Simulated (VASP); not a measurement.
**Dielectric calculation, with input and output: Al₂O₃**

System: Al₂O₃ (P-6m2, 5 atoms in the cell).
Method: Kohn-Sham DFT of a periodic cell, PBE, VASP PAW PBE potentials, recommended, no spin polarisation (VASP 6.6.1).

The structure derives from a Materials Project entry. It belongs to a series of runs on one base structure; here: grid = ENCUT=800 k=12x12x4 EDIFF=1e-08 PREC=Accurate LREAL=False SIGMA=0.01.

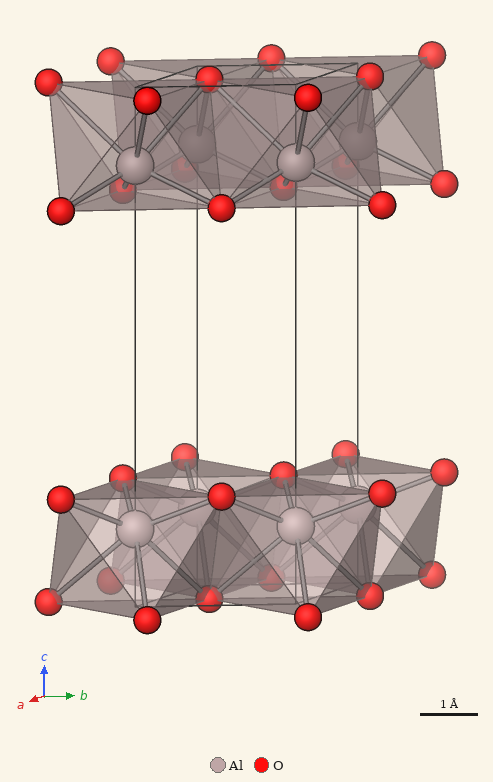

Fig. 1: The input geometry (polyhedral view of the cell of the calculation, seen slightly off an axis; polyhedra are completed across the faces of the cell).

### INCAR
```
SYSTEM = Al2O3
  PREC = Accurate
  ENCUT = 800
  EDIFF = 1E-8
  ISMEAR = 0
  SIGMA = 0.01
  LREAL = .FALSE.
  LASPH = .TRUE.
  NELM = 100
  ALGO = Normal
  ISIF = 2
  LWAVE = .FALSE.
  LCHARG = .FALSE.
  GGA = PE
  LEPSILON = .TRUE.
```

### KPOINTS
```
Automatic mesh
0
G
  12 12 4
  0 0 0
```

### POSCAR
```
Al2O3
1.0
    2.8843249483      0.0000000000      0.0000000000
   -1.4421624742      2.4978986780      0.0000000000
    0.0000000000      0.0000000000      9.3367544600
Al O
2 3
Direct
    0.0000000000      0.0000000000      0.8500076700
    0.0000000000      0.0000000000      0.1499923300
    0.3333333333      0.6666666667      0.7776830800
    0.6666666667      0.3333333333      0.0000000000
    0.3333333333      0.6666666667      0.2223169200
```

Hardware: 1 thread of Intel Xeon (Granite Rapids), 64 GiB of memory available, shared host.

Command:
```bash
cat potpaw_PBE.64/Al/POTCAR potpaw_PBE.64/O/POTCAR > POTCAR
mpirun -np 1 vasp_std > vasp.out
```

### OSZICAR
```
N       E                     dE             d eps       ncg     rms          rms(c)
DAV:   1     0.177712125937E+03    0.17771E+03   -0.15508E+04  1824   0.188E+03
DAV:   2    -0.295611533875E+02   -0.20727E+03   -0.20309E+03  2360   0.335E+02
DAV:   3    -0.408119114763E+02   -0.11251E+02   -0.11234E+02  2504   0.901E+01
DAV:   4    -0.409297543527E+02   -0.11784E+00   -0.11782E+00  2424   0.954E+00
DAV:   5    -0.409318557103E+02   -0.21014E-02   -0.21013E-02  2544   0.116E+00    0.127E+01
DAV:   6    -0.364702879364E+02    0.44616E+01   -0.20120E+01  2240   0.337E+01    0.459E+00
DAV:   7    -0.364456017548E+02    0.24686E-01   -0.41618E-01  2440   0.519E+00    0.250E+00
DAV:   8    -0.364173311381E+02    0.28271E-01   -0.63838E-02  2504   0.273E+00    0.862E-01
DAV:   9    -0.364114158647E+02    0.59153E-02   -0.23925E-02  2512   0.151E+00    0.187E-01
DAV:  10    -0.364117586744E+02   -0.34281E-03   -0.41714E-03  2176   0.497E-01    0.134E-01
[... 93 further cycles ...]
RMM:   5    -0.197089742899E+00    0.12627E-01   -0.44716E-02  4082   0.846E-01    0.182E-01
RMM:   6    -0.191218928126E+00    0.58708E-02   -0.13604E-02  4041   0.449E-01    0.328E-02
RMM:   7    -0.191020312081E+00    0.19862E-03   -0.45297E-03  3970   0.946E-02    0.179E-02
RMM:   8    -0.190563776297E+00    0.45654E-03   -0.81671E-04  3924   0.418E-02    0.558E-03
RMM:   9    -0.190608053431E+00   -0.44277E-04   -0.46555E-04  4001   0.155E-02    0.243E-03
RMM:  10    -0.190572742149E+00    0.35311E-04   -0.73025E-05  3865   0.602E-03    0.751E-04
RMM:  11    -0.190570902647E+00    0.18395E-05    0.52134E-05  3998   0.268E-03    0.447E-04
RMM:  12    -0.190581196507E+00   -0.10294E-04   -0.14354E-05  4031   0.104E-03    0.431E-05
RMM:  13    -0.190581108702E+00    0.87805E-07    0.41891E-06  3075   0.159E-04    0.267E-05
RMM:  14    -0.190581439951E+00   -0.33125E-06    0.27855E-06  2455   0.102E-04    0.568E-06
```

### Parts of OUTCAR
```
SYSTEM = Al2O3
   PREC = Accurate
   ENCUT = 800
   EDIFF = 1E-8
   ISMEAR = 0
   LREAL = .FALSE.
   LASPH = .TRUE.
   NELM = 100
   ISIF = 2
   GGA = PE
   LEPSILON = .TRUE.

 Found     57 irreducible k-points:

 Following reciprocal coordinates:
            Coordinates               Weight
  0.000000  0.000000  0.000000      1.000000
  0.083333  0.000000  0.000000      6.000000
  0.166667  0.000000  0.000000      6.000000
  0.250000  0.000000  0.000000      6.000000
  0.333333 -0.000000  0.000000      6.000000
  0.416667  0.000000  0.000000      6.000000
   k-points           NKPTS =     57   k-points in BZ     NKDIM =     57   number of bands    NBANDS=     16
   number of dos      NEDOS =    301   number of ions     NIONS =      5
   total plane-waves  NPLWV =  70560
   dimension x,y,z NGX =    28 NGY =   28 NGZ =   90
   dimension x,y,z NGXF=    56 NGYF=   56 NGZF=  180
   ions per type =               2   3
   NGX,Y,Z   is equivalent  to a cutoff of  16.14, 16.14, 16.02 a.u.
   NGXF,Y,Z  is equivalent  to a cutoff of  32.28, 32.28, 32.05 a.u.
 SYSTEM =  Al2O3
   PREC   = accura    normal or accurate (medium, high low for compatibility)
   ISTART =      0    job   : 0-new  1-cont  2-samecut
   ICHARG =      2    charge: 1-file 2-atom 10-const
   ISPIN  =      1    spin polarized calculation?
   LNONCOLLINEAR =      F non collinear calculations
   LSORBIT =      F    spin-orbit coupling
   LASPH  =      T    aspherical Exc in radial PAW
   ENCUT  =  800.0 eV  58.80 Ry    7.67 a.u.   6.65  6.65 21.53*2*pi/ulx,y,z
   NELM   =    100;   NELMIN=  2; NELMDL= -5     # of ELM steps
   EDIFF  = 0.1E-07   stopping-criterion for ELM
   LREAL  =      F    real-space projection
   EDIFFG = 0.1E-06   stopping-criterion for IOM
   NSW    =      0    number of steps for IOM
   IBRION =     -1    ionic relax: 0-MD 1-quasi-New 2-CG
   NFREE  =      0    steps in history (QN), initial steepest desc. (CG)
   ISIF   =      2    stress and relaxation
   ISYM   =      2    0-nonsym 1-usesym 2-fastsym
   POTIM  = 0.5000    time-step for ionic-motion
   TEBEG  =    0.0;   TEEND  =   0.0 temperature during run
   PSTRESS=    0.0 pullay stress
   NELECT =      24.0000    total number of electrons
   NUPDOWN=      -1.0000    fix difference up-down
   EMIN   =  10.00;   EMAX   =-10.00  energy-range for DOS
   EFERMI =   0.00;   METHOD = LEGACY
   ISMEAR =     0;   SIGMA  =   0.01  broadening in eV -4-tet -1-fermi 0-gaus
   EFERMI_NEDOS =   21; number of points for ismear=-14 and -15
   IALGO  =     38    algorithm
   IMIX   =      4    mixing-type and parameters
     AMIX     =   0.40;   BMIX     =  1.00
     AMIX_MAG =   1.60;   BMIX_MAG =  1.00
  volume/ion in A,a.u.               =      13.45        90.79
  Fermi-wavevector in a.u.,A,eV,Ry     =   1.161111  2.194181 18.343074  1.348178
  Thomas-Fermi vector in A             =   2.297686
   LORBIT       =      0    0 simple, 1 ext, 2 COOP (PROOUT), +10 PAW based schemes
   GGA     = PE    functional components
   LHFCALC =     F    Hartree Fock is set to
   AEXX    =    0.0000 exact exchange contribution
   IVDW    =     0    specifies the selected vdW correction
   LEPSILON=     T    determine dielectric tensor
   LRPA    =     F    only Hartree local field effects (RPA)
 non-spin polarized calculation
 Gauss-broadening in eV      SIGMA  =   0.01
  energy-cutoff  :      800.00
  volume of cell :       67.27
 maximum number of plane-waves:      3523
 NGX is ok and might be reduce to    28
   NGX = 13   NGY = 13   NGZ = 43

--------------------------------------- Ionic step        1  -------------------------------------------

 number of electron      23.9999996 magnetization

 E-fermi :   0.9705     XC(G=0):  -8.5304     alpha+bet :-10.6375

 val. band max:        0.8710598347   @ k =   0.1667   0.0000   0.0000
 cond. band min:       5.6487482207   @ k =   0.0000   0.0000   0.0000
 fundamental gap:      4.7776883860
 Fermi energy:         0.9705154874

 k-point     1 :       0.0000    0.0000    0.0000
  band No.  band energies     occupation
      1     -17.8182      2.00000
      2     -16.8019      2.00000
      3     -15.6211      2.00000
      4      -4.0824      2.00000
      5      -1.2377      2.00000
      6      -0.6010      2.00000
      7      -0.6010      2.00000
      8      -0.3759      2.00000
      9      -0.3759      2.00000
     10       0.3475      2.00000
     11       0.3475      2.00000
     12       0.6379      2.00000
     13       5.6487      0.00000
     14       8.2812      0.00000
     15       8.6826      0.00000
     16      10.0135      0.00000

 k-point     2 :       0.0833    0.0000    0.0000
  band No.  band energies     occupation
      1     -17.7336      2.00000
      2     -16.7386      2.00000
      3     -15.5901      2.00000
      4      -4.0327      2.00000
      5      -1.4408      2.00000
      6      -0.7932      2.00000
      7      -0.7471      2.00000
      8      -0.6879      2.00000
      9      -0.4287      2.00000
     10       0.0938      2.00000
     11       0.3245      2.00000
     12       0.7693      2.00000
     13       6.0627      0.00000
     14       8.4818      0.00000
     15       8.9294      0.00000
     16      10.2505      0.00000

 k-point     3 :       0.1667    0.0000    0.0000
  band No.  band energies     occupation
      1     -17.4897      2.00000
      2     -16.5602      2.00000
      3     -15.5091      2.00000
      4      -3.9345      2.00000
      5      -2.1504      2.00000
      6      -1.4291      2.00000
      7      -1.3719      2.00000
      8      -0.9066      2.00000
      9      -0.5689      2.00000
     10      -0.1296      2.00000
     11       0.2503      2.00000
     12       0.8711      2.00000
     13       6.9797      0.00000
     14       8.9431      0.00000
     15       9.5196      0.00000
     16      10.8547      0.00000

 k-point     4 :       0.2500    0.0000    0.0000
  band No.  band energies     occupation
      1     -17.1170      2.00000
      2     -16.3021      2.00000
      3     -15.4134      2.00000
      4      -3.9817      2.00000
      5      -3.1673      2.00000
      6      -2.1500      2.00000
      7      -1.9070      2.00000
      8      -1.1738      2.00000
      9      -0.7518      2.00000
     10      -0.0541      2.00000
     11       0.1335      2.00000
     12       0.7996      2.00000
     13       7.9091      0.00000
     14       9.4849      0.00000
     15      10.0486      0.00000
     16      11.2987      0.00000

 k-point     5 :       0.3333   -0.0000    0.0000
  band No.  band energies     occupation
      1     -16.6724      2.00000
      2     -16.0243      2.00000
      3     -15.3575      2.00000
      4      -4.3397      2.00000
      5      -4.1351      2.00000
      6      -2.8487      2.00000
      7      -1.8715      2.00000
      8      -1.4152      2.00000
      9      -0.9257      2.00000
     10       0.0080      2.00000
     11       0.1110      2.00000
     12       0.5683      2.00000
     13       8.4636      0.00000
     14      10.0133      0.00000
     15      10.0822      0.00000
     16      11.3088      0.00000

 k-point     6 :       0.4167    0.0000    0.0000
  band No.  band energies     occupation
      1     -16.2508      2.00000
      2     -15.8061      2.00000
      3     -15.3890      2.00000
      4      -4.8127      2.00000
      5      -4.7423      2.00000
      6      -3.3260      2.00000
      7      -1.5794      2.00000
      8      -1.5428      2.00000
      9      -1.0480      2.00000
     10      -0.0865      2.00000
     11       0.2504      2.00000
     12       0.2509      2.00000
     13       8.6294      0.00000
     14       9.8461      0.00000
     15      10.0346      0.00000
     16      12.0127      0.00000

 [... further k-points ...]

  FORCE on cell =-STRESS in cart. coord.  units (eV):
  Direction    XX          YY          ZZ          XY          YZ          ZX
  --------------------------------------------------------------------------------------
  -------------------------------------------------------------------------------------
  Total        0.0544607      0.0544607     -0.0417224     -0.0000000      0.0000000      0.0000000
  in kB        1.2971151      1.2971151     -0.9937212     -0.0000000      0.0000000      0.0000000
  external PRESSURE =       0.5335030 kB  Pullay stress =       0.0000000 kB

 VOLUME and BASIS-vectors are now :
 -----------------------------------------------------------------------------
  energy-cutoff  :      800.00
  volume of cell :       67.27
      direct lattice vectors                 reciprocal lattice vectors
     2.884324948  0.000000000  0.000000000     0.346701574  0.200168247  0.000000000
    -1.442162474  2.497898678  0.000000000     0.000000000  0.400336494  0.000000000
     0.000000000  0.000000000  9.336754460     0.000000000  0.000000000  0.107103598

 POSITION                                       TOTAL-FORCE (eV/Angst)
 -----------------------------------------------------------------------------------
      0.00000      0.00000      7.93631         0.000000      0.000000     -0.000253
      0.00000      0.00000      1.40044         0.000000      0.000000      0.000253
     -0.00000      1.66527      7.26104         0.000000     -0.000000     -0.005501
      1.44216      0.83263      0.00000        -0.000000     -0.000000      0.000000
     -0.00000      1.66527      2.07572        -0.000000     -0.000000      0.005501
 -----------------------------------------------------------------------------------
    total drift:                                0.000000     -0.000000     -0.000000

  FREE ENERGIE OF THE ION-ELECTRON SYSTEM (eV)
  ---------------------------------------------------
  free  energy   TOTEN  =       -36.4117638465 eV

  energy  without entropy=      -36.4117638465  energy(sigma->0) =      -36.41176385

 HEAD OF MICROSCOPIC STATIC DIELECTRIC TENSOR (INDEPENDENT PARTICLE, excluding Hartree and local field effects)
 ------------------------------------------------------
           2.752476    -0.000000     0.000000
          -0.000000     2.752476     0.000000
           0.000000     0.000000     2.587287
 ------------------------------------------------------

 Free energy of the ion-electron system (eV)
  ---------------------------------------------------
  ---------------------------------------------------
  free energy    TOTEN  =        -0.34511357 eV

  energy without entropy =       -0.34511357

------------------------ aborting loop because EDIFF is reached ----------------------------------------

--------------------------------------- Ionic step        2  -------------------------------------------

------------------------ aborting loop because EDIFF is reached ----------------------------------------

--------------------------------------- Ionic step        3  -------------------------------------------

 Free energy of the ion-electron system (eV)
  ---------------------------------------------------
  ---------------------------------------------------
  free energy    TOTEN  =        -0.19058144 eV

  energy without entropy =       -0.19058144

------------------------ aborting loop because EDIFF is reached ----------------------------------------

 PIEZOELECTRIC TENSOR FIELD DIRECTION 3  (e Angst)
 -----------------------------------------------------------------------------
    -0.00013  0.00000  0.00000           ( -0.00000  0.00000  0.00000)
    -0.00000 -0.00013  0.00000           (  0.00000 -0.00000  0.00000)
     0.00000 -0.00000  0.00049           (  0.00000  0.00000 -0.00000)

 PIEZOELECTRIC TENSOR FIELD DIRECTION 3  (C/m^2)
 -----------------------------------------------------------------------------
    -0.00003  0.00000  0.00000
    -0.00000 -0.00003  0.00000
     0.00000 -0.00000  0.00012

 MACROSCOPIC STATIC DIELECTRIC TENSOR (including local field effects in DFT)
 ------------------------------------------------------
           2.690453    -0.000000    -0.000000
          -0.000000     2.690453     0.000000
          -0.000000     0.000000     1.942804
 ------------------------------------------------------

 PIEZOELECTRIC TENSOR (including local field effects)  for field in x, y, z        (e  Angst)
          XX          YY          ZZ          XY          YZ          ZX
  --------------------------------------------------------------------------------
  x     0.00000    -0.00000     0.00000    -0.07853     0.00000     0.00000
  y    -0.07853     0.07853    -0.00000    -0.00000     0.00000     0.00000
  z     0.00000     0.00000     0.00000     0.00000    -0.00000    -0.00000

 PIEZOELECTRIC TENSOR (including local field effects)  for field in x, y, z        (C/m^2)
          XX          YY          ZZ          XY          YZ          ZX
  --------------------------------------------------------------------------------
  x     0.00000    -0.00000     0.00000    -0.01870     0.00000     0.00000
  y    -0.01870     0.01870    -0.00000    -0.00000     0.00000     0.00000
  z     0.00000     0.00000     0.00000     0.00000    -0.00000    -0.00000

 BORN EFFECTIVE CHARGES (including local field effects) (in |e|, cummulative output)
 ---------------------------------------------------------------------------------
 ion    1
    1     3.02633    -0.00000     0.00000
    2    -0.00000     3.02633     0.00000
    3     0.00000     0.00000     1.52757
 ion    2
    1     3.02633    -0.00000    -0.00000
    2    -0.00000     3.02633    -0.00000
    3     0.00000     0.00000     1.52757
 ion    3
    1    -1.90506     0.00000    -0.00000
    2     0.00000    -1.90506    -0.00000
    3     0.00000     0.00000    -0.92186
 ion    4
    1    -2.24255     0.00000     0.00000
    2     0.00000    -2.24255     0.00000
    3    -0.00000     0.00000    -1.21143
 ion    5
    1    -1.90506     0.00000     0.00000
    2     0.00000    -1.90506     0.00000
    3    -0.00000     0.00000    -0.92186
```

### CONTCAR
```
Al2O3
   1.00000000000000
     2.8843249483000002    0.0000000000000000    0.0000000000000000
    -1.4421624742000001    2.4978986779999999    0.0000000000000000
     0.0000000000000000    0.0000000000000000    9.3367544599999999
  Al              O
     2     3
Direct
     0.0000000000000000    0.0000000000000000    0.8500076699999966
     0.0000000000000000    0.0000000000000000    0.1499923300000034
     0.3333333332999970    0.6666666667000030    0.7776830800000027
     0.6666666667000030    0.3333333332999970    0.0000000000000000
     0.3333333332999970    0.6666666667000030    0.2223169199999973

  0.00000000E+00  0.00000000E+00  0.00000000E+00
  0.00000000E+00  0.00000000E+00  0.00000000E+00
  0.00000000E+00  0.00000000E+00  0.00000000E+00
  0.00000000E+00  0.00000000E+00  0.00000000E+00
  0.00000000E+00  0.00000000E+00  0.00000000E+00
```

### Summary

- outcome: converged
- space group (tolerance 0.01 Å): P-6m2 (187)
- electrons treated: 24
- Fermi energy of the self-consistent step: 0.971 eV
- gap on the k-point mesh: 4.78 eV
- ε∞ (xx, yy, zz): 2.69, 2.69, 1.94
- wall time: 10 min
- peak memory: 1 GiB

Settings chosen away from the usual ones: grid = ENCUT=800 k=12x12x4 EDIFF=1e-08 PREC=Accurate LREAL=False SIGMA=0.01. The settings depart from the standard set-up of this series, which can bear on the numbers.
